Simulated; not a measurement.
# Counting the atoms in a cell of Hg₂I₂

Hg₂I₂ (space group I4/mmm, No. 139), a = 4.651 Å and c = 11.628 Å. The picture shows the structure after relaxing cell and atoms with PBEsol with D3(BJ) dispersion.

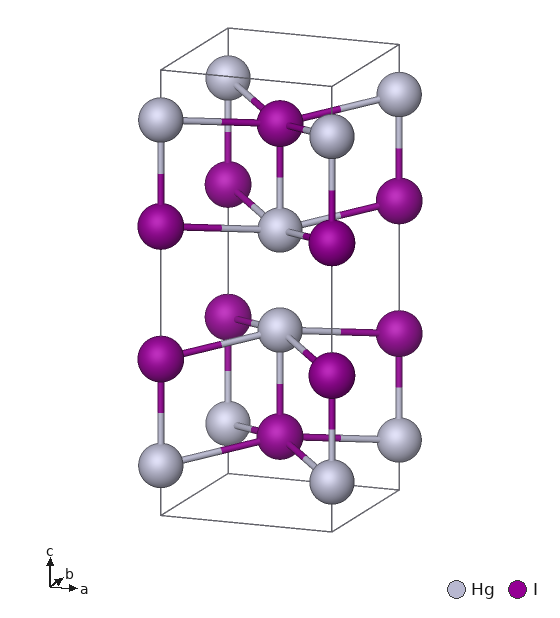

An atom on a face belongs half to this cell, one on an edge a quarter and one at a corner an eighth, since the neighbouring cells share it. That gives:

| element | place | drawn | share of each | atoms |
| --- | --- | --- | --- | --- |
| Hg | on an edge | 8 | 1/4 | 2 |
| Hg | inside | 2 | 1 | 2 |
| I | on an edge | 8 | 1/4 | 2 |
| I | inside | 2 | 1 | 2 |

So the cell holds 4 Hg and 4 I, which is four formula units of Hg₂I₂.

Its volume is 251.58 Å³ and the atoms in it weigh 1309.99 u, so the density is 1309.99 × 1.6605 / 251.58 = 8.65 g/cm³.

Run time: 33 s on 2 threads of Intel Xeon Platinum 8375C at 2.90GHz (Ice Lake), shared host (cell relaxation, PBEsol+D3(BJ), HgI, 4 atoms, k-mesh 8×8×8, cutoff 420 eV).
